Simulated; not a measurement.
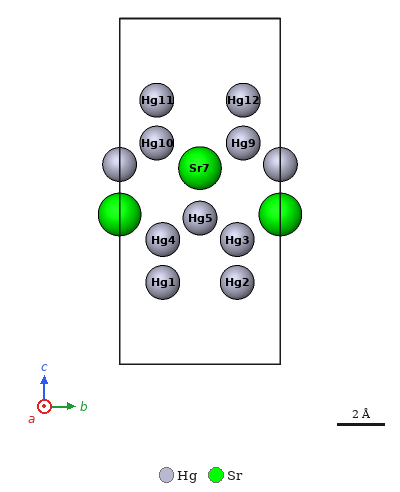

**Figure 1.** The starting structure (spheres-only view of the cell of the calculation, with the vacuum cut short, along the a axis; atoms are numbered from 1 in the order of the input). An atom can appear more than once, as a periodic image.

**Geometry relaxation, with input and output: SrHg5 (part 1 of 3)**

- system: SrHg5 (slab, 12 atoms in the cell)
- method: DFT PBEsol, scalar-relativistic, plane waves, PAW, no spin polarisation

The structure derives from a Materials Project entry. It belongs to a series of runs on one base structure; here: (0 1 0) slab, atoms relaxed. Figures and captions count atoms from 1; the log counts them from 0 in places.

The input
```yaml
crystal:
  lattice:
    - [5.053415033, 0.0, 0.0]
    - [0.0, 6.8867012044, 0.0]
    - [0.0, 0.0, 22.8057233647]
  atoms:
    - { symbol: Hg, position: [0.25, 0.2688311167, 0.3288648152] }
    - { symbol: Hg, position: [0.25, 0.7311688834, 0.3288648152] }
    - { symbol: Hg, position: [0.75, 0.7311688834, 0.4093687359] }
    - { symbol: Hg, position: [0.75, 0.2688311167, 0.4093687359] }
    - { symbol: Hg, position: [0.25, 0.5, 0.449684981] }
    - { symbol: Sr, position: [0.25, 0.0, 0.4564781422] }
    - { symbol: Sr, position: [0.75, 0.5, 0.5435218578] }
    - { symbol: Hg, position: [0.75, 0.0, 0.550315019] }
    - { symbol: Hg, position: [0.25, 0.7688311167, 0.5906312641] }
    - { symbol: Hg, position: [0.25, 0.2311688833, 0.5906312641] }
    - { symbol: Hg, position: [0.75, 0.2311688834, 0.6711351848] }
    - { symbol: Hg, position: [0.75, 0.7688311167, 0.6711351848] }
basis:
  ecutwfc: 420
kpoints:
  mp_grid: { grid: [7, 5, 1] }
hamiltonian:
  xc: pbesol
scf:
  occupations: { method: gaussian, width: 0.1 }
output:
  forces: true
  eigenvalues: true
  write_density: true
  write_potential: true
  elf: true
  volumetric_format: npy
relax:
  adjacent_minimum: "off"
  f_tol: 0.02
  max_steps: 60
efield:
  axis: 3
  dipole_correction: true
  ramp_width: 0.04
```

Run on 4 threads of AMD EPYC (Zen 5), 16 GiB of memory available, shared host.

Launched with:
```bash
dft run input.yaml --threads 4 --pin off --max-ram 10240MiB --backend cpu --events-out ev --progress --plain --runs-dir out
```

What the program printed
```
Engine: dft, x86_64-unknown-linux-gnu
Pseudopotentials: kind: paw
Pseudopotential: Hg, paw, valence charge 20, recommended cutoff 420 eV (normal), Hg.paw
Pseudopotential: Sr, paw, valence charge 10, recommended cutoff 420 eV (normal), Sr.paw
Functional definition: PBEsol
  exchange = pbesol_x
  correlation = pbesol_c
Crystal: 12 atoms, lattice volume = 793.670 Å³
Basis set: ecut = 420 eV, 15607 PW (Γ), exchange–correlation on 72×96×320 points (8 copies of the dense FFT grid, shifted against one another)
Bands: 132, of which v1, the nominal top of the filled ones, is band 110 counted from 1 (109 counted from 0)
Symmetry: 4 space group operations
k-points: 12 of 35
Non-local potential: Hg, projectors of the file, l = 0: 3, l = 1: 2, l = 2: 2, l = 3: 1
Non-local potential: Sr, projectors of the file, l = 0: 3, l = 1: 2, l = 2: 2
PAW form: soft (Blöchl's): semilocal exchange-correlation on the pseudo side does not see the compensation charge
PAW frozen core: Hg, regenerated for the run's functional, and the local potential with it (the file was generated under x = pbe(κ = 0.804, μ = 0.2195149727645171), c = pbe(β = 0.06672455060314922))
PAW frozen core: Sr, regenerated for the run's functional, and the local potential with it (the file was generated under x = pbe(κ = 0.804, μ = 0.2195149727645171), c = pbe(β = 0.06672455060314922))
PAW one-centre angular grid: Hg, 590 points (default); XC on 64 Gauss nodes
PAW one-centre angular grid: Sr, 110 points (default); XC on 64 Gauss nodes
Initial density: superposition of atomic densities (neutral atoms: chi_scale 0, normalization atom), corrected by the library's trained network
Initial wavefunctions: pseudopotential atomic-orbital guess
Functional: x = pbesol(κ = 0.804, μ = 0.12345679012345678), c = pbesol(β = 0.046)
SCF iter   1: F=—  HF=-143666.090594 eV  |F-HF|=—  |Δ(HF+E_count)|=         —  Δρ=1.99e-3  dr2=5.71e-2  ethr=1.77e-3  p=-0.000 e·Å  D=-2.10e-12 V/Å  ΔV_dip=0.00 eV  dr2_dipole=8.45e-8  V_vac-E_F(+/−)=4.12/4.12 eV  ⟨swp⟩=10.8  Hψ=7871  notcnv=0  defer=18
efield: sawtooth ramp at fractional position 0.9800 (placed from the atoms, in the widest stretch of the axis that holds none; the zero of the levels goes with the place), width 0.0400; the density the first Hamiltonian is built on has a dipole p = -0.000 e·Å; the dipole correction subtracts the counter field D = -2.10e-12 V/Å, which shifts the + side's vacuum level by +0.00 eV against the − side's; the planar-averaged density in the ramp window peaks in size at 1.2e-5 e/Å³
preconditioner: auto → LDOS  [metal: Δε(μ)=0.016 eV  Ē_g=10.198 eV  σ=0.100 eV  W_gap=0.09  n_scr=132 (ndim 8)  ℏωp=15.4 eV  f_vac=0.554  D(μ)=7.79/eV (n_scr^D=28)  β→1.0]
SCF iter   2: F=—  HF=-143666.096497 eV  |F-HF|=—  |Δ(HF+E_count)|=   5.90e-3  Δρ=1.64e-3  dr2=3.89e-2  ethr=2.59e-5  p=0.000 e·Å  D=3.61e-6 V/Å  ΔV_dip=-0.00 eV  dr2_dipole=4.53e-8  V_vac-E_F(+/−)=4.06/4.06 eV  ⟨swp⟩=2.3  Hψ=3091  notcnv=0  defer=68
SCF iter   3: F=—  HF=-143666.091442 eV  |F-HF|=—  |Δ(HF+E_count)|=   5.06e-3  Δρ=6.09e-4  dr2=7.18e-3  ethr=1.77e-5  p=0.000 e·Å  D=2.18e-6 V/Å  ΔV_dip=-0.00 eV  dr2_dipole=1.40e-8  V_vac-E_F(+/−)=4.02/4.02 eV  ⟨swp⟩=2.1  Hψ=2506  notcnv=0  defer=68
SCF iter   4: F=—  HF=-143666.090356 eV  |F-HF|=—  |Δ(HF+E_count)|=   1.09e-3  Δρ=2.85e-4  dr2=9.69e-4  ethr=3.27e-6  p=0.000 e·Å  D=5.64e-8 V/Å  ΔV_dip=-0.00 eV  dr2_dipole=2.71e-10  V_vac-E_F(+/−)=3.99/3.99 eV  ⟨swp⟩=2.0  Hψ=2179  notcnv=0  defer=68
SCF iter   5: F=—  HF=-143666.090202 eV  |F-HF|=—  |Δ(HF+E_count)|=   1.54e-4  Δρ=9.25e-5  dr2=1.75e-4  ethr=4.41e-7  p=-0.000 e·Å  D=-1.73e-7 V/Å  ΔV_dip=0.00 eV  dr2_dipole=4.64e-11  V_vac-E_F(+/−)=3.98/3.98 eV  ⟨swp⟩=2.0  Hψ=2296  notcnv=0  defer=68
SCF iter   6: F=—  HF=-143666.090179 eV  |F-HF|=—  |Δ(HF+E_count)|=   2.27e-5  Δρ=2.93e-5  dr2=1.19e-5  ethr=7.96e-8  p=-0.000 e·Å  D=-1.75e-7 V/Å  ΔV_dip=0.00 eV  dr2_dipole=4.95e-11  V_vac-E_F(+/−)=3.98/3.98 eV  ⟨swp⟩=2.0  Hψ=2181  notcnv=0  defer=68
iter 7 did not close the SCF: its close was put off until two iterations running show no level that it waits for move by more than its bar (scf_convergence_deferred on its scf_iter line)
SCF iter   7: F=-143666.090182 eV  HF=-143666.090182 eV  |F-HF|=4.05e-7  |Δ(HF+E_count)|=   2.75e-6  Δρ=1.04e-5  dr2=1.80e-6  ethr=4.55e-9  p=-0.000 e·Å  D=-6.96e-8 V/Å  ΔV_dip=0.00 eV  dr2_dipole=4.27e-12  V_vac-E_F(+/−)=3.98/3.98 eV  ⟨swp⟩=23.2  Hψ=16298  notcnv=0
SCF iter   8: F=-143666.090183 eV  HF=-143666.090183 eV  |F-HF|=1.34e-8  |Δ(HF+E_count)|=   4.58e-7  Δρ=4.44e-6  dr2=2.74e-7  ethr=8.20e-10  p=-0.000 e·Å  D=-2.63e-8 V/Å  ΔV_dip=0.00 eV  dr2_dipole=1.12e-12  V_vac-E_F(+/−)=3.98/3.98 eV  ⟨swp⟩=12.6  Hψ=13175  notcnv=0
SCF 1 converged in 8 iterations: F = -143666.090183 eV  dr2 = 2.74e-7
  greatest PAW one-centre occupation: 1.000 electrons in one spin orbital (limit 2), on the Hg atom at site 7 (counted from 0), in its partial waves of l = 0
relax step   1: F+E_penalty+E_count = -143666.09018255 eV  Δ(F+E_penalty+E_count) = +0.000e0 eV  max|allowed force component| = 1.410e-1 eV/Å  Δτ_max = 0.0000 Å  (8 SCF iters, dr2 threshold 1.00e-5 eV, accepted)
Initial density: handed on by an earlier stage of this run
Initial wavefunctions: those handed on with the density
iter 1 solved again at ethr=4.97e-6 eV; its pass at ethr=3.10e-3 eV (dr2=1.09e-2 eV) is discarded
SCF iter   1: F=—  HF=-143666.131733 eV  |F-HF|=—  |Δ(HF+E_count)|=         —  Δρ=1.11e-3  dr2=1.39e-2  ethr=4.97e-6  p=-0.000 e·Å  D=-2.63e-8 V/Å  ΔV_dip=0.00 eV  dr2_dipole=1.66e-12  V_vac-E_F(+/−)=4.00/4.00 eV  ⟨swp⟩=2.9  Hψ=5357  notcnv=0  defer=151
efield: sawtooth ramp at fractional position 0.9800 (handed on by an earlier solve), width 0.0400; the density the first Hamiltonian is built on has a dipole p = -0.000 e·Å; the dipole correction subtracts the counter field D = -2.63e-8 V/Å, which shifts the + side's vacuum level by +0.00 eV against the − side's; the planar-averaged density in the ramp window peaks in size at 4.4e-6 e/Å³
preconditioner: auto → LDOS  [metal: Δε(μ)=0.023 eV  Ē_g=10.246 eV  σ=0.100 eV  W_gap=0.13  n_scr=132 (ndim 8)  ℏωp=15.4 eV  f_vac=0.559  D(μ)=8.06/eV (n_scr^D=28)  β→1.0]
SCF iter   2: F=—  HF=-143666.130196 eV  |F-HF|=—  |Δ(HF+E_count)|=   1.54e-3  Δρ=7.86e-4  dr2=1.17e-2  ethr=4.97e-6  p=-0.000 e·Å  D=-2.55e-7 V/Å  ΔV_dip=0.00 eV  dr2_dipole=1.03e-11  V_vac-E_F(+/−)=3.99/3.99 eV  ⟨swp⟩=2.0  Hψ=2637  notcnv=0  defer=151
SCF iter   3: F=—  HF=-143666.128333 eV  |F-HF|=—  |Δ(HF+E_count)|=   1.86e-3  Δρ=2.27e-4  dr2=1.16e-3  ethr=4.97e-6  p=-0.000 e·Å  D=-4.67e-8 V/Å  ΔV_dip=0.00 eV  dr2_dipole=1.65e-12  V_vac-E_F(+/−)=3.98/3.98 eV  ⟨swp⟩=2.0  Hψ=2179  notcnv=0  defer=151
SCF iter   4: F=—  HF=-143666.128144 eV  |F-HF|=—  |Δ(HF+E_count)|=   1.89e-4  Δρ=9.93e-5  dr2=1.20e-4  ethr=5.27e-7  p=-0.000 e·Å  D=-9.83e-9 V/Å  ΔV_dip=0.00 eV  dr2_dipole=8.91e-16  V_vac-E_F(+/−)=3.98/3.98 eV  ⟨swp⟩=2.0  Hψ=2180  notcnv=0  defer=151
SCF iter   5: F=—  HF=-143666.128117 eV  |F-HF|=—  |Δ(HF+E_count)|=   2.62e-5  Δρ=2.90e-5  dr2=2.18e-5  ethr=5.46e-8  p=-0.000 e·Å  D=-1.26e-8 V/Å  ΔV_dip=0.00 eV  dr2_dipole=3.81e-13  V_vac-E_F(+/−)=3.97/3.97 eV  ⟨swp⟩=2.2  Hψ=2700  notcnv=0  defer=151
SCF iter   6: F=-143666.128117 eV  HF=-143666.128116 eV  |F-HF|=3.55e-7  |Δ(HF+E_count)|=   1.06e-6  Δρ=6.51e-6  dr2=5.27e-7  ethr=5.65e-10  p=0.000 e·Å  D=1.04e-9 V/Å  ΔV_dip=-0.00 eV  dr2_dipole=5.92e-15  V_vac-E_F(+/−)=3.97/3.97 eV  ⟨swp⟩=20.4  Hψ=15698  notcnv=0
SCF 2 converged in 6 iterations: F = -143666.128117 eV  dr2 = 5.27e-7
[... from here on the iterations of each SCF are left out, up to the last one ...]
relax step   2: F+E_penalty+E_count = -143666.12811668 eV  Δ(F+E_penalty+E_count) = -3.793e-2 eV  max|allowed force component| = 1.135e-1 eV/Å  Δτ_max = 0.0715 Å  (6 SCF iters, dr2 threshold 1.24e-6 eV, accepted)
efield: sawtooth ramp at fractional position 0.9800 (handed on by an earlier solve), width 0.0400; the density the first Hamiltonian is built on has a dipole p = 0.000 e·Å; the dipole correction subtracts the counter field D = 1.05e-9 V/Å, which shifts the + side's vacuum level by -0.00 eV against the − side's; the planar-averaged density in the ramp window peaks in size at 7.7e-6 e/Å³
preconditioner: auto → LDOS  [metal: Δε(μ)=0.016 eV  Ē_g=10.274 eV  σ=0.100 eV  W_gap=0.09  n_scr=132 (ndim 8)  ℏωp=15.4 eV  f_vac=0.564  D(μ)=8.03/eV (n_scr^D=28)  β→1.0]
SCF 3 converged in 9 iterations: F = -143666.158809 eV  dr2 = 2.13e-9
relax step   3: F+E_penalty+E_count = -143666.15880933 eV  Δ(F+E_penalty+E_count) = -3.069e-2 eV  max|allowed force component| = 6.183e-2 eV/Å  Δτ_max = 0.1029 Å  (9 SCF iters, dr2 threshold 8.06e-7 eV, accepted)
efield: sawtooth ramp at fractional position 0.9800 (handed on by an earlier solve), width 0.0400; the density the first Hamiltonian is built on has a dipole p = 0.000 e·Å; the dipole correction subtracts the counter field D = 4.11e-9 V/Å, which shifts the + side's vacuum level by -0.00 eV against the − side's; the planar-averaged density in the ramp window peaks in size at 3.0e-6 e/Å³
preconditioner: auto → LDOS  [metal: Δε(μ)=0.009 eV  Ē_g=10.289 eV  σ=0.100 eV  W_gap=0.05  n_scr=132 (ndim 8)  ℏωp=15.4 eV  f_vac=0.564  D(μ)=8.10/eV (n_scr^D=28)  β→1.0]
SCF 4 converged in 6 iterations: F = -143666.191832 eV  dr2 = 7.08e-7
relax step   4: F+E_penalty+E_count = -143666.19183220 eV  Δ(F+E_penalty+E_count) = -3.302e-2 eV  max|allowed force component| = 1.039e-1 eV/Å  Δτ_max = 0.1108 Å  (6 SCF iters, dr2 threshold 1.13e-6 eV, accepted)
efield: sawtooth ramp at fractional position 0.9800 (handed on by an earlier solve), width 0.0400; the density the first Hamiltonian is built on has a dipole p = 0.000 e·Å; the dipole correction subtracts the counter field D = 1.92e-8 V/Å, which shifts the + side's vacuum level by -0.00 eV against the − side's; the planar-averaged density in the ramp window peaks in size at 1.2e-6 e/Å³
preconditioner: auto → LDOS  [metal: Δε(μ)=0.017 eV  Ē_g=10.306 eV  σ=0.100 eV  W_gap=0.09  n_scr=132 (ndim 8)  ℏωp=15.4 eV  f_vac=0.565  D(μ)=6.98/eV (n_scr^D=24)  β→1.0]
SCF 5 converged in 9 iterations: F = -143666.193633 eV  dr2 = 4.49e-9
relax step   5: F+E_penalty+E_count = -143666.19363275 eV  Δ(F+E_penalty+E_count) = -1.801e-3 eV  max|allowed force component| = 2.912e-1 eV/Å  Δτ_max = 0.1948 Å  (9 SCF iters, dr2 threshold 3.20e-6 eV, accepted)
efield: sawtooth ramp at fractional position 0.9800 (handed on by an earlier solve), width 0.0400; the density the first Hamiltonian is built on has a dipole p = -0.000 e·Å; the dipole correction subtracts the counter field D = -5.85e-9 V/Å, which shifts the + side's vacuum level by +0.00 eV against the − side's; the planar-averaged density in the ramp window peaks in size at 1.3e-6 e/Å³
preconditioner: auto → LDOS  [metal: Δε(μ)=0.017 eV  Ē_g=10.300 eV  σ=0.100 eV  W_gap=0.10  n_scr=132 (ndim 8)  ℏωp=15.4 eV  f_vac=0.563  D(μ)=7.48/eV (n_scr^D=28)  β→1.0]
SCF 6 converged in 4 iterations: F = -143666.241083 eV  dr2 = 7.21e-5
relax step   6: F+E_penalty+E_count = -143666.24108327 eV  Δ(F+E_penalty+E_count) = -4.745e-2 eV  max|allowed force component| = 1.610e-2 eV/Å  Δτ_max = 0.0874 Å  (4 SCF iters, dr2 threshold 8.48e-5 eV, accepted)
efield: sawtooth ramp at fractional position 0.9800 (handed on by an earlier solve), width 0.0400; the density the first Hamiltonian is built on has a dipole p = -0.000 e·Å; the dipole correction subtracts the counter field D = -4.30e-8 V/Å, which shifts the + side's vacuum level by +0.00 eV against the − side's; the planar-averaged density in the ramp window peaks in size at 1.3e-6 e/Å³
preconditioner: auto → LDOS  [metal: Δε(μ)=0.018 eV  Ē_g=10.294 eV  σ=0.100 eV  W_gap=0.10  n_scr=132 (ndim 8)  ℏωp=15.4 eV  f_vac=0.563  D(μ)=7.49/eV (n_scr^D=28)  β→1.0]
SCF 7 converged in 5 iterations: F = -143666.241137 eV  dr2 = 1.23e-8
relax step   7: F+E_penalty+E_count = -143666.24113727 eV  Δ(F+E_penalty+E_count) = -5.400e-5 eV  max|allowed force component| = 1.633e-2 eV/Å  Δτ_max = 0.0000 Å  (5 SCF iters, accepted)
SCF iter   1: F=—  HF=-143666.244279 eV  |F-HF|=—  |Δ(HF+E_count)|=         —  Δρ=7.02e-4  dr2=5.32e-3  ethr=1.40e-5  p=0.000 e·Å  D=4.10e-9 V/Å  ΔV_dip=-0.00 eV  dr2_dipole=1.07e-13  V_vac-E_F(+/−)=3.88/3.88 eV  ⟨swp⟩=4.0  Hψ=3473  notcnv=0  defer=155
efield: sawtooth ramp at fractional position 0.9800 (handed on by an earlier solve), width 0.0400; the density the first Hamiltonian is built on has a dipole p = 0.000 e·Å; the dipole correction subtracts the counter field D = 4.10e-9 V/Å, which shifts the + side's vacuum level by -0.00 eV against the − side's; the planar-averaged density in the ramp window peaks in size at 1.2e-6 e/Å³
preconditioner: auto → LDOS  [metal: Δε(μ)=0.019 eV  Ē_g=10.304 eV  σ=0.100 eV  W_gap=0.11  n_scr=132 (ndim 8)  ℏωp=15.4 eV  f_vac=0.563  D(μ)=7.64/eV (n_scr^D=28)  β→1.0]
SCF iter   2: F=—  HF=-143666.244075 eV  |F-HF|=—  |Δ(HF+E_count)|=   2.04e-4  Δρ=5.64e-4  dr2=4.94e-3  ethr=2.42e-6  p=-0.000 e·Å  D=-9.61e-8 V/Å  ΔV_dip=0.00 eV  dr2_dipole=1.75e-12  V_vac-E_F(+/−)=3.89/3.89 eV  ⟨swp⟩=2.0  Hψ=3032  notcnv=0  defer=155
SCF iter   3: F=—  HF=-143666.242913 eV  |F-HF|=—  |Δ(HF+E_count)|=   1.16e-3  Δρ=8.11e-5  dr2=9.69e-5  ethr=2.25e-6  p=-0.000 e·Å  D=-9.13e-9 V/Å  ΔV_dip=0.00 eV  dr2_dipole=5.11e-14  V_vac-E_F(+/−)=3.89/3.89 eV  ⟨swp⟩=2.0  Hψ=2587  notcnv=0  defer=155
SCF iter   4: F=—  HF=-143666.242878 eV  |F-HF|=—  |Δ(HF+E_count)|=   3.46e-5  Δρ=4.30e-5  dr2=2.21e-5  ethr=4.41e-8  p=-0.000 e·Å  D=-2.87e-8 V/Å  ΔV_dip=0.00 eV  dr2_dipole=2.27e-13  V_vac-E_F(+/−)=3.90/3.90 eV  ⟨swp⟩=2.8  Hψ=2594  notcnv=0  defer=155
SCF iter   5: F=—  HF=-143666.242874 eV  |F-HF|=—  |Δ(HF+E_count)|=   4.32e-6  Δρ=1.28e-5  dr2=3.35e-6  ethr=1.00e-8  p=0.000 e·Å  D=6.42e-9 V/Å  ΔV_dip=-0.00 eV  dr2_dipole=1.41e-14  V_vac-E_F(+/−)=3.90/3.90 eV  ⟨swp⟩=2.1  Hψ=2181  notcnv=0  defer=155
SCF iter   6: F=-143666.242874 eV  HF=-143666.242874 eV  |F-HF|=1.46e-7  |Δ(HF+E_count)|=   3.89e-8  Δρ=3.36e-6  dr2=7.89e-8  ethr=4.55e-11  p=0.000 e·Å  D=6.24e-9 V/Å  ΔV_dip=-0.00 eV  dr2_dipole=4.91e-14  V_vac-E_F(+/−)=3.90/3.90 eV  ⟨swp⟩=20.1  Hψ=15449  notcnv=0
SCF 8 converged in 6 iterations: F = -143666.242874 eV  dr2 = 7.89e-8
relax step   8: F+E_penalty+E_count = -143666.24287395 eV  Δ(F+E_penalty+E_count) = -1.737e-3 eV  max|allowed force component| = 1.561e-2 eV/Å  Δτ_max = 0.0369 Å  (6 SCF iters, accepted)
```

Run time: the PBEsol relaxation behind this (12 atoms in its input) needed 99 s of wall time on 4 threads of AMD EPYC 9R45 (Zen 5). The machine was shared, so the time is rough. The program was a development build.
